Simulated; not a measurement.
# Elastic response of Pnnm (COD entry) AlH3, size series (96 atoms), part 3 of 3

How stiff is Pnnm (COD entry) AlH3, size series (96 atoms), and how do its levels respond to strain?

Kohn-Sham DFT, PBE, PAW (set soft_2), plane waves.

The cell: 24 Al and 72 H. The Brillouin zone is sampled at Γ only.

So far. Step 9 (Volume -10 %): The relaxation converged after 3 steps, 0.659 eV below its start, with a largest force component of 0.027 eV/Å. Step 9 (Volume -10 %): Volume -10 %: the energy stands 1.44 eV above that of the reference, at a pressure of 5.28 GPa.

### Step 10. Stretched by 1 % along x

The relaxed cell is strained along x alone, which gives the stiffness along x and its coupling to y and z.

input.yaml

```yaml
crystal:
  lattice:
    - [11.10396, 0.0, 0.0]
    - [0.0, 7.27994, 0.0]
    - [0.0, 0.0, 11.72451]
  atoms:
    [... the 96 atom lines of step 5 ...]
kpoints:
  mp_grid: { grid: [1, 1, 1] }
hamiltonian:
  xc: pbe
scf:
  occupations: { method: fixed }
output:
  forces: true
  eigenvalues: true
  stress: true
relax:
  f_tol: 0.05
  max_steps: 70
```

Started as:

```sh
$ dft run input.yaml --threads 4 --pin off --max-ram 8192MiB --backend cpu --events-out ev --progress --plain --runs-dir out
```

Numbers of over 12 decimals in the logs are rounded to 6 here.

What it wrote:

```text
[...]
Crystal: 96 atoms, lattice volume = 947.764 Å³
Basis set: ecut = 420 eV, 18555 PW (Γ), exchange–correlation on 150×100×160 points (8 copies of the dense FFT grid, shifted against one another)
Bands: 168, of which v1, the nominal top of the filled ones, is band 72 counted from 1 (71 counted from 0)
Symmetry: 32 space group operations
[...]
k-points: 1
[...]
SCF iter   1: F=—  HF=-14041.965046 eV  |F-HF|=—  |Δ(HF+E_count)|=         —  Δρ=2.79e-3  dr2=1.00e-1  ethr=1.77e-3  ⟨swp⟩=5.0  Hψ=598  notcnv=0  defer=92
[...]
SCF iter   6: F=-14041.944778 eV  HF=-14041.944778 eV  |F-HF|=5.66e-8  |Δ(HF+E_count)|=   2.20e-6  Δρ=1.71e-6  dr2=4.37e-8  ethr=8.80e-10  ⟨swp⟩=18.0  Hψ=1462  notcnv=0
SCF 1 converged in 6 iterations: F = -14041.944778 eV  dr2 = 4.37e-8
[...]
relax step   1: F+E_penalty+E_count = -14041.94477836 eV  Δ(F+E_penalty+E_count) = +0.000e0 eV  max|allowed force component| = 6.424e-2 eV/Å  Δτ_max = 0.0000 Å  (6 SCF iters, dr2 threshold 6.25e-5 eV, accepted)
[...]
SCF iter   5: F=-14041.958633 eV  HF=-14041.958633 eV  |F-HF|=2.17e-8  |Δ(HF+E_count)|=   7.87e-7  Δρ=1.60e-6  dr2=2.88e-8  ethr=6.94e-11  ⟨swp⟩=11.0  Hψ=987  notcnv=0
SCF 2 converged in 5 iterations: F = -14041.958633 eV  dr2 = 2.88e-8
relax step   2: F+E_penalty+E_count = -14041.95863294 eV  Δ(F+E_penalty+E_count) = -1.385e-2 eV  max|allowed force component| = 1.284e-2 eV/Å  Δτ_max = 0.0116 Å  (5 SCF iters, accepted)
SCF converged after 5 iterations
Free energy (F): -14041.958633 eV
[...]
Internal energy: -14041.958633 eV  (E = F + TS)
E sigma→0 (E₀):  -14041.958633 eV
Fermi energy:    0.443731 eV
[...]
--- Forces (eV/Å), atoms counted from 1 ---
  atom   1  Al    -0.00000000    -0.00000000    -0.00000000
  atom   2  Al    -0.00000000     0.00000000    -0.00000000
  atom   3  Al     0.01132710    -0.01284063     0.00000000
  atom   4  Al    -0.01132710     0.01284063     0.00000000
  atom   5  Al    -0.01132710    -0.01284063    -0.00000000
  atom   6  Al     0.01132710     0.01284063     0.00000000
  atom   7  H      0.00000000     0.00000000    -0.00000000
  atom   8  H      0.00000000    -0.00000000     0.00000000
  atom   9  H     -0.00481969    -0.00524642     0.00559669
  atom  10  H      0.00481969     0.00524642     0.00559669
  atom  11  H      0.00481969    -0.00524642    -0.00559669
  atom  12  H     -0.00481969     0.00524642    -0.00559669
  atom  13  H      0.00481969     0.00524642    -0.00559669
  atom  14  H     -0.00481969    -0.00524642    -0.00559669
[...]
atom  95  H     -0.00097202     0.00894539     0.00000000
  atom  96  H      0.00097202    -0.00894539    -0.00000000
  max |Σ_I F_I| component: 6.94e-18 eV/Å
--- Stress (GPa, compression-positive) ---
       -0.881285       0.000000       0.000000
        0.000000      -0.409557      -0.000000
        0.000000      -0.000000      -0.078534
  P = ⅓ Tr σ = -0.4565 GPa (-4.565 kbar)
--- Band table (eV) ---
[...]
--- Relaxed structure (2 steps of the walk, 2 accepted, 0 SCFs on fresh bases) ---
  F+E_penalty+E_count = -14041.95863294 eV   max|allowed force component| = 1.284e-2 eV/Å
  atoms:
    - { symbol: Al, position: [0, 0, 0.25] }
    - { symbol: Al, position: [0.25, 0.500000, 0] }
    - { symbol: Al, position: [0.395154, 0.084416, 0] }
    - { symbol: Al, position: [0.104846, 0.915584, 0] }
[...]
- { symbol: H, position: [0.590462, 0.196812, 0.75] }
```

Elapsed: 2.6 s, on 4 threads of AMD EPYC 9R45, shared host; peak memory 0.88 GiB.

The relaxation converged after 2 steps, 0.0139 eV below its start, with a largest force component of 0.013 eV/Å.

Stretched by 1 % along x: the energy stands 0.0274 eV above that of the reference, at a pressure of -0.456 GPa.

### Step 11. Compressed by 1 % along x

The relaxed cell is strained along x alone, which gives the stiffness along x and its coupling to y and z.

input.yaml, as its differences from that of step 10:

```diff
@@ -2,3 +2,3 @@
   lattice:
-    - [11.10396, 0.0, 0.0]
+    - [10.88408, 0.0, 0.0]
     - [0.0, 7.27994, 0.0]
```

What it wrote:

```text
[...]
Crystal: 96 atoms, lattice volume = 928.997 Å³
Basis set: ecut = 420 eV, 18167 PW (Γ), exchange–correlation on 150×100×160 points (8 copies of the dense FFT grid, shifted against one another)
Bands: 168, of which v1, the nominal top of the filled ones, is band 72 counted from 1 (71 counted from 0)
Symmetry: 32 space group operations
[...]
k-points: 1
[...]
SCF iter   1: F=—  HF=-14041.962060 eV  |F-HF|=—  |Δ(HF+E_count)|=         —  Δρ=2.80e-3  dr2=9.86e-2  ethr=1.77e-3  ⟨swp⟩=5.0  Hψ=598  notcnv=0  defer=92
[...]
SCF iter   5: F=-14041.942736 eV  HF=-14041.942734 eV  |F-HF|=2.12e-6  |Δ(HF+E_count)|=   3.60e-5  Δρ=9.38e-6  dr2=1.34e-6  ethr=2.11e-8  ⟨swp⟩=2.0  Hψ=146  notcnv=0  defer=94
SCF iter   6: F=-14041.942736 eV  HF=-14041.942736 eV  |F-HF|=5.83e-8  |Δ(HF+E_count)|=   2.38e-6  Δρ=1.66e-6  dr2=4.05e-8  ethr=9.29e-10  ⟨swp⟩=18.0  Hψ=1580  notcnv=0
SCF 1 converged in 6 iterations: F = -14041.942736 eV  dr2 = 4.05e-8
[...]
relax step   1: F+E_penalty+E_count = -14041.94273624 eV  Δ(F+E_penalty+E_count) = +0.000e0 eV  max|allowed force component| = 6.937e-2 eV/Å  Δτ_max = 0.0000 Å  (6 SCF iters, dr2 threshold 6.25e-5 eV, accepted)
[...]
SCF iter   1: F=—  HF=-14041.963407 eV  |F-HF|=—  |Δ(HF+E_count)|=         —  Δρ=1.35e-3  dr2=1.50e-2  ethr=9.96e-6  ⟨swp⟩=2.0  Hψ=398  notcnv=0  defer=94
[...]
SCF iter   4: F=—  HF=-14041.957643 eV  |F-HF|=—  |Δ(HF+E_count)|=   1.43e-3  Δρ=1.11e-5  dr2=1.02e-6  ethr=5.17e-9  ⟨swp⟩=2.0  Hψ=151  notcnv=0  defer=89
SCF iter   5: F=-14041.957643 eV  HF=-14041.957643 eV  |F-HF|=4.99e-8  |Δ(HF+E_count)|=   6.17e-7  Δρ=1.95e-6  dr2=3.42e-8  ethr=6.94e-11  ⟨swp⟩=11.0  Hψ=1330  notcnv=0
SCF 2 converged in 5 iterations: F = -14041.957643 eV  dr2 = 3.42e-8
[...]
relax step   2: F+E_penalty+E_count = -14041.95764330 eV  Δ(F+E_penalty+E_count) = -1.491e-2 eV  max|allowed force component| = 1.425e-2 eV/Å  Δτ_max = 0.0107 Å  (5 SCF iters, accepted)
SCF converged after 5 iterations
Free energy (F): -14041.957643 eV
[...]
Internal energy: -14041.957643 eV  (E = F + TS)
E sigma→0 (E₀):  -14041.957643 eV
Fermi energy:    0.553888 eV
[...]
Σ components = -14041.957643   (vs F -14041.957643, Δ=0.00e0)
--- Forces (eV/Å), atoms counted from 1 ---
  atom   1  Al     0.00000000    -0.00000000    -0.00000000
  atom   2  Al     0.00000000    -0.00000000     0.00000000
  atom   3  Al    -0.01425470     0.01413765     0.00000000
  atom   4  Al     0.01425470    -0.01413765     0.00000000
[...]
atom  96  H      0.00082128     0.00804156     0.00000000
  max |Σ_I F_I| component: 5.75e-17 eV/Å
--- Stress (GPa, compression-positive) ---
        0.919321       0.000000       0.000000
        0.000000       0.397619      -0.000000
        0.000000      -0.000000       0.078468
  P = ⅓ Tr σ = 0.4651 GPa (4.651 kbar)
--- Band table (eV) ---
[...]
--- Relaxed structure (2 steps of the walk, 2 accepted, 0 SCFs on fresh bases) ---
  F+E_penalty+E_count = -14041.95764330 eV   max|allowed force component| = 1.425e-2 eV/Å
  atoms:
    - { symbol: Al, position: [0, 0, 0.250000] }
    - { symbol: Al, position: [0.25, 0.5, 0] }
    - { symbol: Al, position: [0.395176, 0.086030, 0] }
    - { symbol: Al, position: [0.104824, 0.913970, 0] }
[...]
- { symbol: H, position: [0.591598, 0.195337, 0.750000] }
```

Elapsed: 2.8 s, on 4 threads; peak memory 0.87 GiB; 9.4 s of CPU time.

The relaxation converged after 2 steps, 0.0149 eV below its start, with a largest force component of 0.014 eV/Å.

Compressed by 1 % along x: the energy stands 0.0284 eV above that of the reference, at a pressure of 0.465 GPa.

### Step 12. Sheared by 2 % in xy

A shear of the relaxed cell gives the modulus that volume changes can't reach.

input.yaml, as its differences from that of step 11:

```diff
@@ -2,4 +2,4 @@
   lattice:
-    - [10.88408, 0.0, 0.0]
-    - [0.0, 7.27994, 0.0]
+    - [10.99402, 0.10994, 0.0]
+    - [0.0728, 7.27994, 0.0]
     - [0.0, 0.0, 11.72451]
```

What it wrote:

```text
[...]
Crystal: 96 atoms, lattice volume = 938.287 Å³
Basis set: ecut = 420 eV, 18341 PW (Γ), exchange–correlation on 150×100×160 points (8 copies of the dense FFT grid, shifted against one another)
Bands: 168, of which v1, the nominal top of the filled ones, is band 72 counted from 1 (71 counted from 0)
Symmetry: 16 space group operations
[...]
k-points: 1
[...]
SCF iter   1: F=—  HF=-14041.938561 eV  |F-HF|=—  |Δ(HF+E_count)|=         —  Δρ=2.80e-3  dr2=9.92e-2  ethr=1.77e-3  ⟨swp⟩=5.0  Hψ=598  notcnv=0  defer=92
[...]
SCF iter   6: F=-14041.918940 eV  HF=-14041.918940 eV  |F-HF|=5.81e-8  |Δ(HF+E_count)|=   2.21e-6  Δρ=1.75e-6  dr2=4.48e-8  ethr=8.77e-10  ⟨swp⟩=16.0  Hψ=1541  notcnv=0
SCF 1 converged in 6 iterations: F = -14041.918940 eV  dr2 = 4.48e-8
[...]
relax step   1: F+E_penalty+E_count = -14041.91893958 eV  Δ(F+E_penalty+E_count) = +0.000e0 eV  max|allowed force component| = 1.087e-1 eV/Å  Δτ_max = 0.0000 Å  (6 SCF iters, dr2 threshold 6.25e-5 eV, accepted)
[...]
SCF iter   6: F=-14041.942123 eV  HF=-14041.942123 eV  |F-HF|=6.80e-9  |Δ(HF+E_count)|=   1.88e-7  Δρ=7.30e-7  dr2=8.70e-9  ethr=6.94e-11  ⟨swp⟩=11.0  Hψ=1010  notcnv=0
SCF 2 converged in 6 iterations: F = -14041.942123 eV  dr2 = 8.70e-9
[...]
relax step   2: F+E_penalty+E_count = -14041.94212277 eV  Δ(F+E_penalty+E_count) = -2.318e-2 eV  max|allowed force component| = 2.362e-2 eV/Å  Δτ_max = 0.0186 Å  (6 SCF iters, accepted)
SCF converged after 6 iterations
Free energy (F): -14041.942123 eV
[...]
Internal energy: -14041.942123 eV  (E = F + TS)
E sigma→0 (E₀):  -14041.942123 eV
Fermi energy:    0.526839 eV
[...]
--- Forces (eV/Å), atoms counted from 1 ---
  atom   1  Al     0.00000000    -0.00000000    -0.00000000
  atom   2  Al     0.00000000     0.00000000    -0.00000000
  atom   3  Al     0.01069627    -0.01407855     0.00000000
  atom   4  Al    -0.01069627     0.01407855     0.00000000
  atom   5  Al     0.01346789     0.00988016    -0.00000000
  atom   6  Al    -0.01346789    -0.00988016     0.00000000
  atom   7  H      0.00000000     0.00000000     0.00000000
  atom   8  H      0.00000000     0.00000000     0.00000000
  atom   9  H     -0.00284767    -0.00203638    -0.00542800
  atom  10  H      0.00284767     0.00203638    -0.00542800
  atom  11  H     -0.00215595     0.00185038    -0.00454820
  atom  12  H      0.00215595    -0.00185038    -0.00454820
  atom  13  H      0.00284767     0.00203638     0.00542800
  atom  14  H     -0.00284767    -0.00203638     0.00542800
[...]
atom  95  H     -0.00307293    -0.00016404     0.00000000
  atom  96  H      0.00307293     0.00016404     0.00000000
  max |Σ_I F_I| component: 3.13e-17 eV/Å
--- Stress (GPa, compression-positive) ---
       -0.000532      -0.672137      -0.000000
       -0.672140      -0.007115       0.000000
        0.000000      -0.000000       0.002107
  P = ⅓ Tr σ = -0.0018 GPa (-0.018 kbar)
--- Band table (eV) ---
[...]
--- Relaxed structure (2 steps of the walk, 2 accepted, 0 SCFs on fresh bases) ---
  F+E_penalty+E_count = -14041.94212277 eV   max|allowed force component| = 2.362e-2 eV/Å
  atoms:
    - { symbol: Al, position: [0, 0, 0.25] }
    - { symbol: Al, position: [0.25, 0.5, 0] }
    - { symbol: Al, position: [0.394335, 0.084576, 0] }
    - { symbol: Al, position: [0.105665, 0.915424, 0] }
[...]
- { symbol: H, position: [0.591346, 0.195735, 0.75] }
```

It took 2.7 s on 4 threads; peak memory 0.87 GiB.

The relaxation converged after 2 steps, 0.0232 eV below its start, with a largest force component of 0.024 eV/Å.

Sheared by 2 % in xy: the energy stands 0.0439 eV above that of the reference, at a pressure of -0.00185 GPa.

### Step 13. Pressure against volume

Atoms are relaxed at each volume, in the scaled cell.

| volume change (%) | volume (Å³/atom) | energy change (meV/atom) | pressure (GPa) | largest move on relaxing (Å) | bonds | gap (eV) |
| --- | --- | --- | --- | --- | --- | --- |
| -10 | 8.797 | 14.98 | 5.28 | 0.08 | 144 | 3.77 |
| -6 | 9.188 | 5.09 | 2.91 | 0.05 | 144 | 3.67 |
| -3 | 9.482 | 1.26 | 1.40 | 0.02 | 144 | 3.55 |
| +0 | 9.775 | 0.00 | -0.01 | - | 144 | 3.42 |
| +3 | 10.068 | 1.18 | -1.19 | 0.02 | 144 | 3.30 |
| +6 | 10.361 | 4.45 | -2.32 | 0.04 | 144 | 3.19 |

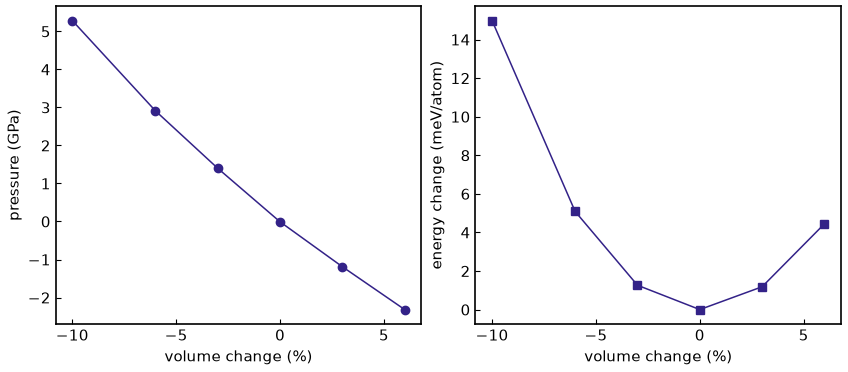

Pressure and energy against volume.

### Step 14. Uniaxial strain and shear

Stress (GPa, compression positive) less that of the relaxed cell, atoms relaxed:

| strain | xx | yy | zz | xy | energy change (meV/atom) |
| --- | --- | --- | --- | --- | --- |
| stretched by 1 % along x | -0.872 | -0.393 | -0.079 | 0.000 | 0.29 |
| compressed by 1 % along x | 0.929 | 0.414 | 0.078 | 0.000 | 0.30 |
| sheared by 2 % in xy | 0.009 | 0.009 | 0.002 | -0.672 | 0.46 |

### Step 15. Outcome

The bulk modulus, from the slope of pressure against ln V over the three points nearest the relaxed volume, is 43.2 GPa; a quadratic over all points gives a pressure derivative of about 2.9. The gap goes from 3.77 eV at the smallest volume to 3.19 eV at the largest, -3.6 eV per unit of ln V by a straight line, on the run's k-points. In the Cartesian axes of the cell, finite differences give C11 = 90.0, C12 = 40.4, C13 = 7.85 and C66 = 33.6 GPa (the shear of 2 % is the engineering strain, εxy = 0.01).

Caveats: Strains are finite and relaxations stop at the force tolerance of the input, which can leave moduli too stiff; they are those of a static cell at zero temperature. Volumes are changed with the cell's shape held, so in an anisotropic solid the modulus lies over the one under free hydrostatic load. The program notes that the SCF threshold of the relaxations is loose for the stress.

The DFT runs together took 36 s of wall time.

[Logs are printed without paths, hosts, clocks, repeated set-up lines and the standing remarks that a program may print on its own settings, such as how far it seeks lower states.]

[Hosts, paths, dates, database ids (printed as entryN), source tags and the programs' standing remarks are cut or masked in the printed files.]
